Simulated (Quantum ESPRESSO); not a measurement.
# Al₂Pt: electron bands

Al₂Pt, cubic, space group Fm3̄m (No. 225), a = 5.910 Å. The bands below were calculated in Quantum ESPRESSO with the PBEsol functional (a plane-wave cutoff of 544 eV and 12 × 12 × 12 k-points). Zero is the Fermi level.

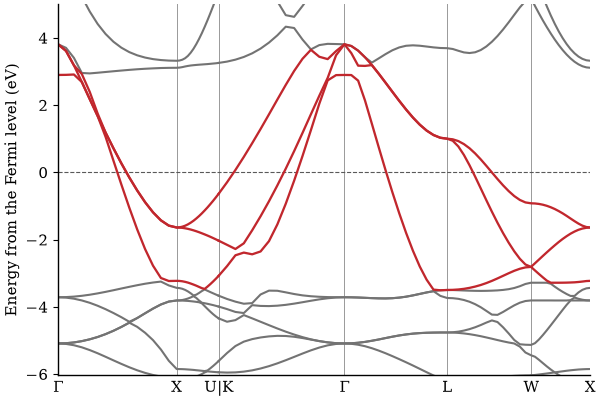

Three bands cross the Fermi level on these lines, so there is no gap. The lowest of them runs from −3.51 eV between L and Γ (about 7 % of the way from L) to 2.91 eV between Γ and X (about 13 % of the way from Γ). Another, higher up, runs from −2.81 eV at W to 3.81 eV at Γ. The run leaves out spin–orbit coupling, which for Pt splits and shifts bands noticeably.

Wall times in the study that this comes from, which may hold more runs than are used here (Quantum ESPRESSO's pw.x, PBEsol, Al2Pt, 3 atoms, cutoff 544.2 eV), all on 4 MPI ranks of Arm Neoverse V1, shared host:

| run | k-mesh | wall time |
| --- | --- | --- |
| SCF | 12×12×12 | 7.4 s |
| bands at fixed density | – | 7 s |

Each time is that of one step. Some steps read the files of earlier runs, which need not all be listed here.

[This study's Quantum ESPRESSO runs used version 7.5.]
